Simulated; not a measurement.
# The substitutional impurity I_F in MgF2 (P4_2/mnm) at charge −1, part 2 of 2

Aim: the structure, spin and electronic states of I_F in MgF2 (P4_2/mnm) with charge −1. The model is a cell of 72 host atoms with 1 F taken out and 1 I put in.

Plane-wave PAW DFT, PBEsol; relaxation and single points of a defect supercell at fixed charge in a uniform background.

So far: Set-up; Relaxing the atoms, PBEsol.

## (2) Relaxing the atoms, PBEsol (continued)

Level of this step: plane-wave PAW DFT, PBEsol; relaxation of all atoms of a defect supercell at fixed charge in a uniform background; PAW set soft_1.

The steps of the relaxation:

| step | energy less that of the first step (eV) | largest force component (eV/Å) |
| --- | --- | --- |
| 1 | 0.0000 | 12.8017 |
| 2 | -5.2716 | 5.5533 |
| 3 | -8.3916 | 3.0596 |
| 4 | -9.4762 | 0.6130 |
| 5 | -9.6605 | 0.1140 |
| 6 | -9.6766 | 0.1341 |
| 7 | -9.6794 | 0.0726 |
| 8 | -9.6805 | 0.0045 |
| 9 | -9.6805 | 0.0045 |

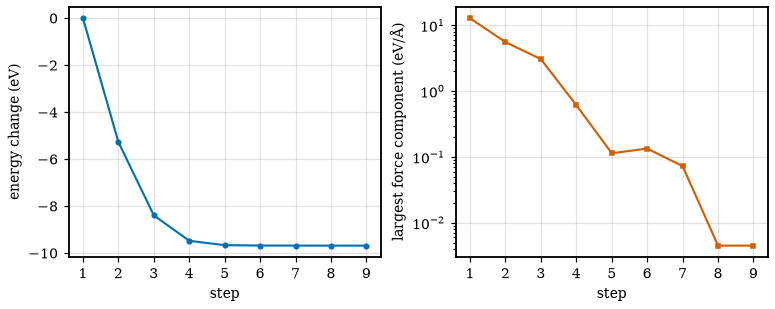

Energy and largest force along the relaxation.

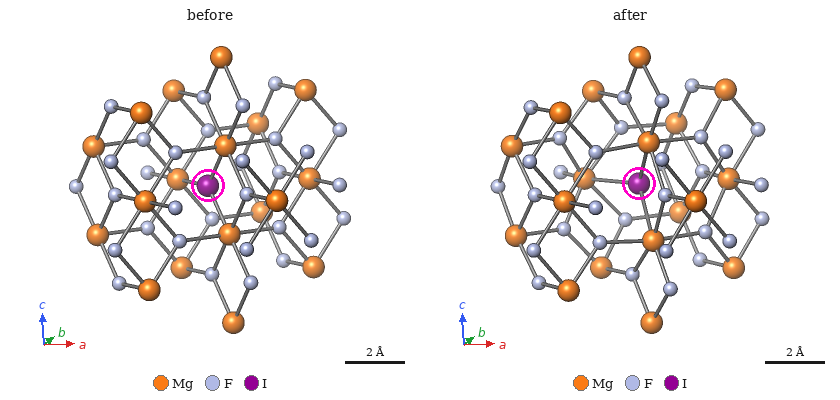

Before and after: the atoms that start within 5 Å of the centre. I28, which moves most, is ringed if it is among them.

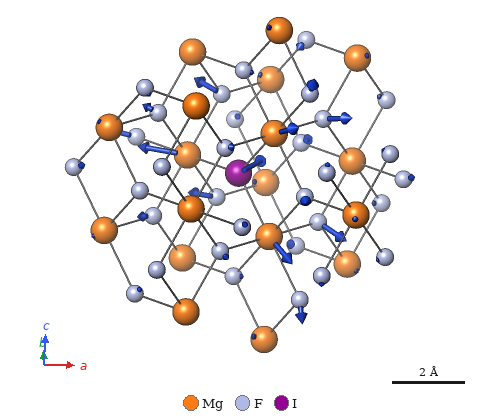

Displacements in the relaxation from the typed sites near the centre, exaggerated, the mean shift taken out; the longest in the cell stands for 0.59 Å.

The atoms that moved most (Å, from the sites as typed, ahead of the random displacement, the mean shift of all atoms taken out):

| atom | dx | dy | dz | length |
| --- | --- | --- | --- | --- |
| I28 | 0.288 | 0.511 | -0.003 | 0.587 |
| Mg25 | -0.503 | 0.221 | -0.001 | 0.550 |
| F27 | -0.293 | 0.303 | -0.063 | 0.426 |
| F33 | -0.287 | 0.301 | 0.063 | 0.421 |
| F65 | 0.299 | -0.269 | -0.112 | 0.417 |
| F71 | 0.295 | -0.264 | 0.112 | 0.411 |
| Mg62 | 0.220 | -0.286 | -0.168 | 0.398 |
| Mg68 | 0.218 | -0.284 | 0.167 | 0.395 |

The largest force component ends at 0.0045 eV/Å, within the tolerance of 0.02 eV/Å. The energy fell by 9.68 eV, counted from the randomly displaced start.

Neighbours of I28 at the end:

| atom | distance (Å) |
| --- | --- |
| Mg25 | 2.467 |
| Mg62 | 2.551 |
| Mg68 | 2.553 |
| F27 | 2.855 |
| F33 | 2.855 |
| F71 | 2.864 |
| F65 | 2.864 |
| F66 | 2.939 |
| F48 | 2.942 |

## (3) Single point

The relaxed structure is kept and the sampling changed to a 2×2×2 shifted mesh. This run also reports how far each state near the gap is spread, and the spin density at the nuclei.

The sampling is now a 2×2×2 shifted mesh.

Contents of qm1_M1.point/input.yaml:

```yaml
crystal:
  checkpoint: "../qm1_M1.relax.run"
  host: checkpoint
total_charge: -1
basis:
  ecutwfc: 420
  xc_grid: 2
hamiltonian:
  xc: pbesol
  pseudopotentials: { kind: paw, paw: { folder: soft_1 }, xc_functional: pbe }
kpoints:
  mp_grid: { grid: [2, 2, 2], shift: [0.5, 0.5, 0.5] }
magnetization:
  spin_polarized: true
  initial_magnetization: 1
  spin_locking: { lock_magnetization: hard }
scf:
  occupations: { method: fermi_dirac, width: 0.01 }
  max_iter: 100
output:
  forces: true
  eigenvalues: true
  charged_corrections:
    epsilon: [2.03, 2.03, 2.06]
    static_epsilon: [5.73, 5.73, 4.84]
    defect_position: [0.401731, 0.598269, 0.5]
  eigenstates: { localisation: true }
  populations: true
  efg: {}
  band_densities: [{ bands: [v1, v1] }, { bands: [c1, c1] }]
  write_density: true
  write_potential: true
  volumetric_format: npy
checkpoint:
  read: "../qm1_M1.relax.run"
  write: "../qm1_M1.point.run"
  compress: false
  write_wavefunctions: false
  write_every: 100000
```

Launch:

```bash
> dft run input.yaml --threads 4 --pin off --max-ram 7536MiB --backend cpu --events-out ev --progress --plain --runs-dir out
```

Numbers of over 12 decimals in the logs are rounded to 6 here.

The log of the run:

```text
[...]
crystal.checkpoint: the structure is that of <dir>, a `relax` run, at its step 9: its result, under pbesol at a charge of -1 e; 72 atoms read, 0 with a starting moment; crystal.structure_sha256 for this input is
I: output.efg is read without spin–orbit coupling, which moves field gradients at and beside such atoms by some per cent and up to a factor of two; PAW files take it under magnetization.noncollinear and magnetization.spin_orbit
[...]
Crystal: 72 atoms, lattice volume = 791.292 Å³
Basis set: ecut = 420 eV, 15483 PW (Γ), exchange–correlation on 128×128×128 points (8 copies of the dense FFT grid, shifted against one another)
Bands: 366, of which v1, the nominal top of the filled ones, is band 294 counted from 1 (293 counted from 0)
Symmetry: 1 space group operations
[...]
k-points: 4 of 8 (time reversal used)
[...]
Starting moments: Σ|m| = 1 μB on 72 of 72 sites; this step starts from the density that it was given
[...]
SCF iter   6: F=-91047.631289 eV  HF=-91047.631289 eV  |F-HF|=5.09e-9  |Δ(HF+E_count)|=   1.67e-8  Δρ=7.37e-7 (↑7.09e-7 ↓7.37e-7)  dr2=1.05e-8  dr2_m=1.42e-10  M=1.000 μB ∫|m|=1.014 μB  ethr=1.33e-11  ⟨swp⟩=7.6  Hψ=16273  notcnv=0
SCF 1 converged in 6 iterations: F = -91047.631289 eV  dr2 = 1.05e-8
[...]
SCF converged after 6 iterations
Stability checked in part: among states of this total moment the steps that led to this state did not find it unstable. No probe was made; neither looks for a lower state of another moment (fixed_total_moment; see scf.lower_state_search)
Magnetization: 1.0000 μB (294.0000 up, 293.0000 down)
Absolute magnetization: 1.0145 μB (∫|ρ↑−ρ↓|, with the PAW one-centre terms)
[...]
Per-site moments (μB) at R_I (Å): [(0.00371547, 0.817292), (0.0032585, 0.805681), (0.00245147, 0.823024), [... 69 left out ...]
Free energy (F): -91047.631289 eV
[...]
Internal energy: -91047.631289 eV  (E = F + TS)
E sigma→0 (E₀):  -91047.631289 eV
Fermi energy:    10.195974 (↑ 10.751542, ↓ 7.564952) eV
[...]
--- Forces (eV/Å), atoms counted from 1 ---
  atom   1  Mg     0.00006067     0.00289756     0.00391273
  atom   2  Mg    -0.00176120     0.00100486    -0.00098699
  [... 6 atoms left out ...]
  atom   9  F      0.00206446    -0.00509055    -0.00117870
  [... 5 atoms left out ...]
  atom  15  F      0.00557834     0.00371860     0.00521603
  [... 9 atoms left out ...]
  atom  25  Mg     0.00181944    -0.00076470     0.00346669
  [... 2 atoms left out ...]
  atom  28  I     -0.00378927     0.00264094     0.00878256
  atom  29  F     -0.00304834     0.00819263    -0.00332851
  [... 4 atoms left out ...]
  atom  34  F     -0.00294583    -0.00464302     0.00107018
  atom  35  F      0.00447762     0.00237609     0.00217086
  [... 12 atoms left out ...]
  atom  48  F      0.00070280     0.00547529     0.00409362
  [... 13 atoms left out ...]
  atom  62  Mg    -0.00448584    -0.00539781    -0.00124535
  [... 5 atoms left out ...]
  atom  68  Mg     0.00161093     0.00385392    -0.00187973
  [... 4 atoms left out ...]
  max |Σ_I F_I| component: 1.71e-5 eV/Å
--- PAW observables at the nuclei: V_zz in 10²¹ V/m², potentials from the cell's mean, atoms counted from 1 ---
  [... 16 lines on atoms farther from the defect left out ...]
  atom   9  F  V_zz =    -5.075899   η = 0.4040   by run symmetry: allowed
            electrostatic potential = -736.057362 V   contact ρ = 3115.236812 e/Å³   contact ρ_s (e/Å³): all electrons +0.484122, valence +0.500859
  [... 10 lines on atoms farther from the defect left out ...]
  atom  15  F  V_zz =    -5.066702   η = 0.4050   by run symmetry: allowed
[...]
atom  25  Mg V_zz =    -2.377712   η = 0.5518   by run symmetry: allowed
[...]
atom  28  I  V_zz =    +5.182553   η = 0.3178   by run symmetry: allowed
[...]
atom  29  F  V_zz =    -5.264619   η = 0.1796   by run symmetry: allowed
[...]
atom  34  F  V_zz =    +5.004180   η = 0.9474   by run symmetry: allowed
[...]
atom  35  F  V_zz =    -5.259455   η = 0.1793   by run symmetry: allowed
[...]
atom  48  F  V_zz =    -4.847208   η = 0.5409   by run symmetry: allowed
[...]
atom  62  Mg V_zz =    -1.312375   η = 0.8300   by run symmetry: allowed
[...]
atom  68  Mg V_zz =    -1.304867   η = 0.8280   by run symmetry: allowed
[...]
F Makov-Payne    = n/a  (the rows are of the electrons' constant alone; dft place-levels tells what screens the charge)
[...]
--- Band table (eV; the first three rows and the last of 8) ---
[...]
[... further k-points left out ...]
--- Löwdin populations: 72 sites ---
  site symbol       q [e]    m [muB]
     0     Mg      8.3777     0.0322
     1     Mg      8.3740     0.0299
  [... 6 atoms left out ...]
     8      F      7.7807     0.0043
  [... 5 atoms left out ...]
    14      F      7.7807     0.0043
  [... 9 atoms left out ...]
    24     Mg      8.4143     0.0230
  [... 2 atoms left out ...]
    27      I     17.5333     0.0137
    28      F      7.7803     0.0039
  [... 4 atoms left out ...]
    33      F      7.7800     0.0037
    34      F      7.7803     0.0039
  [... 12 atoms left out ...]
    47      F      7.7827     0.0042
  [... 13 atoms left out ...]
    61     Mg      8.4168     0.0265
  [... 5 atoms left out ...]
    67     Mg      8.4170     0.0267
  [... 4 atoms left out ...]
  spilling = 0.004417 (of n_electrons = 587.000000)
--- Band densities, each state counted as filled ---
  window                                       electrons  max residual (eV)  cut levels
  bands: [v1, v1]                    1.000000 + 1.000000             1.8e-4           0
  bands: [c1, c1]                    1.000000 + 1.000000             4.0e-4           0
```

Elapsed: 3.1 min, on 4 threads of Arm Neoverse V2, shared host; peak memory 5.4 GiB.

The column dr2 measures how far the density is from self-consistency, as an energy; F and HF (Harris–Foulkes) agree once it is small.

Under PBEsol at a 2×2×2 shifted mesh the largest force component on this structure is 0.01 eV/Å.

States next to the filling edge at the first k-point, on the run's own zero (eigenstates.tsv). The participation number counts the atoms that a state is spread over, of 72; bands count from 0.

| spin | band | energy (eV) | occupation | participation | largest share on | share |
| --- | --- | --- | --- | --- | --- | --- |
| down | 287 | 2.386 | 1.00 | 21.6 | F27 | 0.13 |
| down | 288 | 2.421 | 1.00 | 23.6 | F70 | 0.08 |
| down | 289 | 2.550 | 1.00 | 32.5 | F23 | 0.06 |
| down | 290 | 4.437 | 1.00 | 3.9 | I28 | 0.48 |
| down | 291 | 4.785 | 1.00 | 2.8 | I28 | 0.58 |
| down | 292 | 4.898 | 1.00 | 2.5 | I28 | 0.62 |
| down | 293 | 10.237 | 0.00 | 70.5 | F45 | 0.02 |
| down | 294 | 11.407 | 0.00 | 54.3 | F60 | 0.04 |
| down | 295 | 11.463 | 0.00 | 57.5 | Mg61 | 0.03 |
| down | 296 | 11.552 | 0.00 | 61.8 | F53 | 0.03 |
| down | 297 | 12.262 | 0.00 | 50.6 | I28 | 0.04 |
| up | 288 | 2.414 | 1.00 | 23.6 | F70 | 0.08 |
| up | 289 | 2.543 | 1.00 | 32.5 | F23 | 0.06 |
| up | 290 | 4.430 | 1.00 | 3.9 | I28 | 0.48 |
| up | 291 | 4.777 | 1.00 | 2.8 | I28 | 0.58 |
| up | 292 | 4.888 | 1.00 | 2.5 | I28 | 0.62 |
| up | 293 | 10.166 | 1.00 | 70.4 | F45 | 0.02 |
| up | 294 | 11.336 | 0.00 | 54.3 | F60 | 0.04 |
| up | 295 | 11.396 | 0.00 | 57.4 | Mg61 | 0.03 |
| up | 296 | 11.486 | 0.00 | 61.6 | F53 | 0.03 |
| up | 297 | 12.196 | 0.00 | 50.9 | I28 | 0.04 |
| up | 298 | 12.341 | 0.00 | 57.0 | I28 | 0.03 |

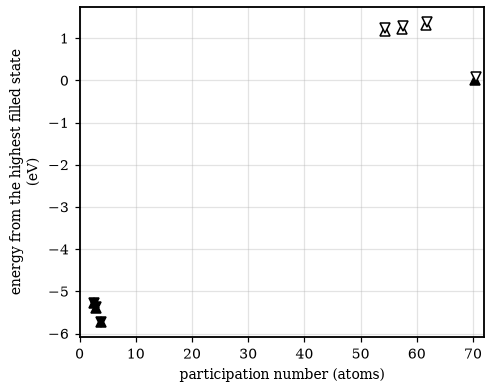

States next to the filling edge at the first k-point: energy against spread. Filled marks are occupied, open marks empty; triangles up and down are the spins.

Under PBEsol at the first k-point of a 2×2×2 shifted mesh, the highest filled state is spin up, spread over 70 of 72 atoms, and the lowest empty one, 0.07 eV above it, is spin down, spread over 70 of 72 atoms.

Valence electrons by atom (Löwdin), nearest atoms first, with the excess over far atoms of the same element, which can also hold differences between inequivalent host sites (the log counts sites from 0):

| atom | distance from the centre (Å) | electrons | excess |
| --- | --- | --- | --- |
| I28 | 0.59 | 17.533 | - |
| Mg68 | 2.35 | 8.417 | 0.041 |
| Mg62 | 2.37 | 8.417 | 0.041 |
| Mg25 | 2.52 | 8.414 | 0.038 |
| F48 | 2.70 | 7.783 | 0.002 |
| F15 | 2.87 | 7.781 | 0.000 |
| F9 | 2.88 | 7.781 | 0.000 |
| F35 | 2.97 | 7.780 | 0.000 |

The atoms' spheres hold 0.21 of the 1 μB, none over 0.01 μB.

Contact couplings A = (2/3) μ0 ge μB gN μN ρs / (2S h), for each element's most abundant magnetic isotope:

| atom | isotope | distance from the centre (Å) | contact spin density (e/Å³) | A (MHz) |
| --- | --- | --- | --- | --- |
| I28 | 127I | 0.59 | 3.49 | 465.5 |
| F45 | 19F | 4.96 | 0.602 | 375.6 |
| F51 | 19F | 4.96 | 0.602 | 375.2 |
| F12 | 19F | 3.33 | 0.575 | 358.8 |
| F47 | 19F | 5.00 | 0.547 | 341.1 |
| F53 | 19F | 5.00 | 0.546 | 340.3 |
| F60 | 19F | 4.42 | 0.545 | 339.6 |
| F72 | 19F | 4.41 | 0.537 | 335.1 |
| F46 | 19F | 6.48 | 0.535 | 333.6 |
| F17 | 19F | 4.98 | 0.525 | 327.5 |

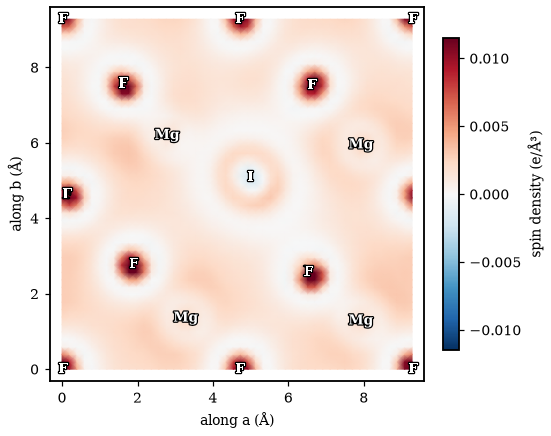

Spin density in the ab plane at fractional z = 0.500, through the centre, with atoms of Mg and F and I within 0.45 Å of it.

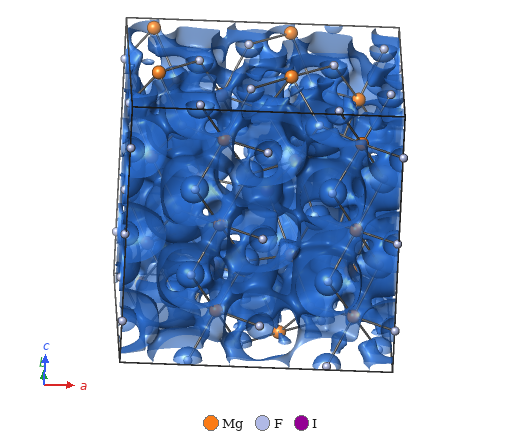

Surface of spin density = 0.0016 e/Å³, which holds about 50 % of the integral of its size. Bonds to atoms that aren't drawn are left out.

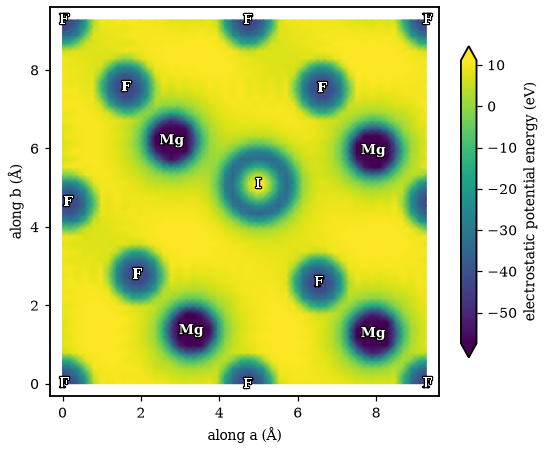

Electrostatic potential energy in the ab plane at fractional z = 0.500, through the centre, with atoms of Mg and F and I within 0.45 Å of it. With pseudopotentials it is smooth inside the atoms' cores, unlike the true potential.

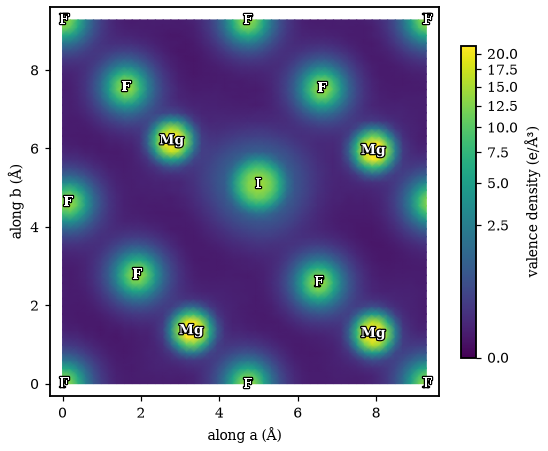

Valence density in the ab plane at fractional z = 0.500, through the centre, with atoms of Mg and F and I within 0.45 Å of it. It is the smooth field of the valence electrons, not physical close to the nuclei. The colour scale is stretched toward low values.

From the caveats of place-levels on the PBEsol run of this state at a 2×2×2 shifted mesh, each cut to its opening words:

- charge −1 (1 μB): it parts from the run at its places by a charge that spreads by about 4.4 Å along one vector (1.6 Å or more is wide), by its potential at epsilon [2.03, 2.03, [...]
- charge −1 (1 μB): a band-filling correction moves a carrier to the host's band edge, which changes its energy by -0.859 eV
- charge −1 (1 μB): its displacements don't fall off away from the defect: farther atoms stand 0.082 Å off the host's places

## (4) What came out

```yaml
charge: −1
total_moment: 1.00 μB, locked in the input
energy_gained_in_the_first_finished_relaxation_of_this_state_as_set_up: 9.68 eV, from the randomly displaced start
largest_displacement_from_the_ideal_sites: 0.59 Å
neighbours_of_i28: Mg 2.47, Mg 2.55, Mg 2.55, F 2.86, F 2.86, F 2.86, F 2.86 Å
move_of_i28_off_its_site: 0.59 Å
highest_filled_state_at_the_first_k_point: spin up, spread over 70 of 72 atoms
lowest_empty_state_at_the_first_k_point: 0.07 eV above it, spin down, spread over 70 of 72 atoms
```

**Reading.** At charge −1 the cell relaxes by 9.68 eV from its start (a figure that depends in part on that start) in its first finished relaxation; after the last one (PBEsol) atoms stand up to 0.59 Å from the ideal sites; at the first k-point the highest filled state is spread over 70 of 72 atoms and the lowest empty one lies 0.07 eV above it. place-levels (PBEsol) holds charge −1 at 1 μB, and puts (0/−1) at 6.93 eV (with band filling) above the valence top, with a gap of 6.89 eV. The energy fell by 9.681 eV from the randomly displaced start; against the sites as typed, I28 ends farthest off, by 0.59 Å, once the mean shift is taken out. Against a neutral run at the same places, place-levels reads the difference in charge as wide (4.38 Å where it is widest against the cell, wide from 1.59 Å); the carrier so read can be that of either run. Under PBEsol at a 2×2×2 shifted mesh, the place-levels run that reads this state adds a band-filling term of -0.86 eV, which it does where it finds carriers beyond a band edge of the host. Under PBEsol the spin or a carrier reads as spread out; as far as it is, those hyperfine couplings shrink as the cell grows and aren't those of a centre alone. Keep in mind: PBEsol makes the gap too small and tends to spread out bound carriers; spin–orbit coupling, which can matter with heavy atoms, is left out.

[Logs are printed without paths, hosts, clocks, repeated set-up lines and the standing remarks that a program may print on its own settings, such as how far it seeks lower states.]

[Hosts, paths, dates, database ids (printed as entryN), source tags and the programs' standing remarks are cut or masked in the printed files.]

[A defect's name tells the site on which it was built; relaxed atoms can leave that site.]

[For some hosts the program warned that the k-mesh of the response run may be too coarse for force constants and the static dielectric constant; such warnings are not shown here.]
